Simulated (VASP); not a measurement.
## GW on AlP

How does the gap of AlP change from the starting functional to GW? The cell is of the zinc-blende type, one of the forms listed for this formula. The start is a cell from a database of measured crystal structures.

Main program and level: VASP 6.6.1; PBE; plane waves and PAW (P_GW, Al_GW), in the first sound run; inputs show where later runs differ.

The database entry behind the starting cell differs from later determinations by our own check (0.1 to 0.3 % short, probably kX units), so it need not match the best structure at ambient conditions.

## (1) Set-up

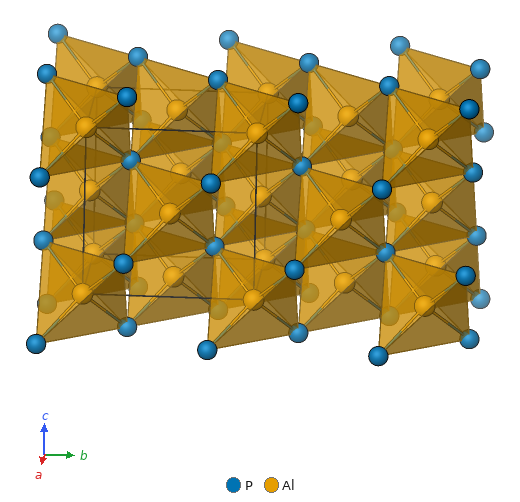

The starting structure, seen slightly off an axis (phosphorus blue, aluminium orange). 1×2×1 cells are drawn. This picture shows the conventional cell, with its axes. Some periodic images of atoms are drawn too.

## (2) Empty bands, functional PBE

The next step needs empty bands that the ground-state run didn't converge, so the Hamiltonian is diagonalised exactly for NBANDS bands, in a single step. LOPTICS writes the k-derivatives of the orbitals (WAVEDER), which give the long-wavelength limit of the screening.

Input file INCAR:

```
SYSTEM = AlP
PREC = Accurate
ENCUT = 300
ISMEAR = 0
SIGMA = 0.01
LREAL = .FALSE.
GGA = PE
NBANDS = 264
ALGO = Exact
NELM = 1
LWAVE = .TRUE.
LCHARG = .FALSE.
LOPTICS = .TRUE.
NEDOS = 1000
CSHIFT = 0.1
```

Input file POSCAR:

```
AlP
1.0
    0.0000000000      2.7255000000      2.7255000000
    2.7255000000      0.0000000000      2.7255000000
    2.7255000000      2.7255000000      0.0000000000
P Al
1 1
Direct
    0.7500000000      0.7500000000      0.7500000000
    0.0000000000      0.0000000000      0.0000000000
```

Input file KPOINTS:

```
Automatic mesh
0
Gamma
6 6 6
0 0 0
```

Potentials, in the order of the species: P_GW and Al_GW (PBE family, release 64).

Run with:

```sh
$ mpirun -np 8 vasp_std
```

What it wrote:

```text
[banner, memory and clock lines left out]
running    8 mpi-ranks, on    1 nodes
 distrk:  each k-point on    8 cores,    1 groups
 distr:  one band on    1 cores,    8 groups

 POSCAR found type information on POSCAR P Al
 POSCAR found :  2 types and       2 ions
|                                                                             |
|           W    W    AA    RRRRR   N    N  II  N    N   GGGG   !!!           |
|           W    W   A  A   R    R  NN   N  II  NN   N  G    G  !!!           |
|           W    W  A    A  R    R  N N  N  II  N N  N  G       !!!           |
|           W WW W  AAAAAA  RRRRR   N  N N  II  N  N N  G  GGG   !            |
|           WW  WW  A    A  R   R   N   NN  II  N   NN  G    G                |
|           W    W  A    A  R    R  N    N  II  N    N   GGGG   !!!           |
|                                                                             |
|     For optimal performance we recommend to set                             |
|       NCORE = 2 up to number-of-cores-per-socket                            |
|     NCORE specifies how many cores store one orbital (NPAR=cpu/NCORE).      |
|     This setting can greatly improve the performance of VASP for DFT.       |
|     The default, NCORE=1 might be grossly inefficient on modern             |
|     multi-core architectures or massively parallel machines. Do your        |
|     Unfortunately you need to use the default for GW and RPA                |
|     calculations (for HF NCORE is supported but not extensively tested      |
|     yet).                                                                   |
|                                                                             |

 LDA part: xc-table for (Slater+PW92), standard interpolation
 found WAVECAR, reading the header
  number of bands has changed, file:    10 present:   264
  trying to continue reading WAVECAR, but it might fail
 POSCAR, INCAR and KPOINTS ok, starting setup
 FFT: planning ... GRIDC
 FFT: planning ... GRID_SOFT
 FFT: planning ... GRID
 reading WAVECAR
 random initialization beyond band           10
 the WAVECAR file was read successfully
 initial charge from wavefunction
 entering main loop
       N       E                     dE             d eps       ncg     rms          rms(c)
DIA:   1    -0.103617354335E+02   -0.10362E+02    0.00000E+00     0   0.000E+00
   1 F= -.10361735E+02 E0= -.10361735E+02  d E =-.733953E-22
 writing wavefunctions
 optical routines
 imaginary and real dielectric function
 recalculating local potential from charge density
 direction            1
 direction            2
 direction            3
```

Elapsed: 6.2 s, on 8 MPI ranks of AMD EPYC 7R43, shared host; peak memory 0.72 GiB.

Lines that name or quote the potential files are left out of all logs, and their timing lines are given in words.

OUTCAR, selected parts (step 2):

```text
ion  position               nearest neighbor table
   1  0.750  0.750  0.750-   2 2.36   2 2.36   2 2.36   2 2.36
   2  0.000  0.000  0.000-   1 2.36   1 2.36   1 2.36   1 2.36

  LATTYP: Found a face centered cubic cell.
 ALAT       =     5.4510000000

 Subroutine GETGRP returns: Found 24 space group operations
 (whereof 24 operations were pure point group operations)

The static configuration has the point symmetry T_d .

 Found     16 irreducible k-points:

   k-points           NKPTS =     16   k-points in BZ     NKDIM =     16   number of bands    NBANDS=    264

   dimension x,y,z NGX =    24 NGY =   24 NGZ =   24
   dimension x,y,z NGXF=    48 NGYF=   48 NGZF=   48

   ENCUT  =  300.0 eV  22.05 Ry    4.70 a.u.   5.44  5.44  5.44*2*pi/ulx,y,z

   NELECT =       8.0000    total number of electrons

 k-points in reciprocal lattice and weights: Automatic mesh
   0.00000000  0.00000000  0.00000000       0.005
   0.16666667  0.00000000  0.00000000       0.037
   0.33333333  0.00000000  0.00000000       0.037
   0.50000000  0.00000000  0.00000000       0.019
   0.16666667  0.16666667  0.00000000       0.028
   0.33333333  0.16666667  0.00000000       0.111
   0.50000000  0.16666667  0.00000000       0.111
  -0.33333333  0.16666667  0.00000000       0.111
  -0.16666667  0.16666667  0.00000000       0.056
[...]
-0.33333333  0.33333333  0.16666667       0.111
  -0.33333333  0.50000000  0.16666667       0.056

 average (electrostatic) potential at core
       1 -74.3813       2 -53.0360

 E-fermi :   3.9752

 k-point     1 :       0.0000    0.0000    0.0000
  band No.  band energies     occupation
      1      -7.6255      2.00000
      2       3.9108      2.00000
      3       3.9108      2.00000
      4       3.9108      2.00000
      5       7.2535      0.00000
      6       8.4758      0.00000
      7       8.4758      0.00000
      8       8.4758      0.00000
      9      12.7306      0.00000
    ...

 k-point     2 :       0.1667    0.0000    0.0000
  band No.  band energies     occupation
      1      -7.3206      2.00000
      2       2.0358      2.00000
      3       3.6676      2.00000
      4       3.6676      2.00000
      5       7.5600      0.00000
      6       8.9122      0.00000
      7       8.9122      0.00000
      8       9.5988      0.00000
      9      12.0966      0.00000
    ...

 k-point     3 :       0.3333    0.0000    0.0000
  band No.  band energies     occupation
      1      -6.5261      2.00000
      2      -0.4413      2.00000
      3       3.2947      2.00000
      4       3.2947      2.00000
      5       6.9820      0.00000
      6       8.9603      0.00000
      7       8.9603      0.00000
      8      11.8716      0.00000
      9      13.0351      0.00000
    ...

  Total        0.6424458      0.6424458      0.6424458      0.0000000     -0.0000000     -0.0000000
  in kB       25.4201735     25.4201735     25.4201735      0.0000000     -0.0000000     -0.0000000
  external PRESSURE =      25.4201735 kB  Pullay stress =       0.0000000 kB

  energy-cutoff  :      300.00
  volume of cell :       40.49
      direct lattice vectors                 reciprocal lattice vectors
     0.000000000  2.725500000  2.725500000    -0.183452578  0.183452578  0.183452578
     2.725500000  0.000000000  2.725500000     0.183452578 -0.183452578  0.183452578
     2.725500000  2.725500000  0.000000000     0.183452578  0.183452578 -0.183452578

 POSITION                                       TOTAL-FORCE (eV/Angst)
 -----------------------------------------------------------------------------------
      4.08825      4.08825      4.08825        -0.000000     -0.000000     -0.000000
      0.00000      0.00000      0.00000         0.000000      0.000000      0.000000
 -----------------------------------------------------------------------------------
    total drift:                                0.000002      0.000002      0.000002

  FREE ENERGIE OF THE ION-ELECTRON SYSTEM (eV)
  ---------------------------------------------------
  free  energy   TOTEN  =       -10.3617354335 eV

  energy  without entropy=      -10.3617354335  energy(sigma->0) =      -10.36173543

 plasma frequency squared (from intraband transitions) (eV^2)
  --------------------------------------------------------------------------------------
       0.000       0.000       0.000
       0.000       0.000       0.000
       0.000       0.000       0.000

[... 3 further parts left out ...]
```

WAVECAR now holds 264 bands for 8 electrons. Its independent-particle dielectric tensor has xx, yy, zz = 9.5, 9.5, 9.5 on this mesh, which isn't tested for convergence in mesh or bands and lacks local fields.

[end of part 1 of 8]

[Lines on the potential files, build, host, timing and source positions are cut from VASP's logs without a mark.]

[Logs are printed without paths, hosts, clocks, repeated set-up lines and the standing remarks that a program may print on its own settings, such as how far it seeks lower states.]

[Hosts, paths, dates, database ids (printed as entryN), source tags and the programs' standing remarks are cut or masked in the printed files.]

[Pressures printed for these runs are not shown converged in the cutoff: they can be off by several GPa and have the wrong sign.]

[In band tables of VASP the shares of atoms and orbitals are scaled to a sum of 1 inside the atoms' spheres.]
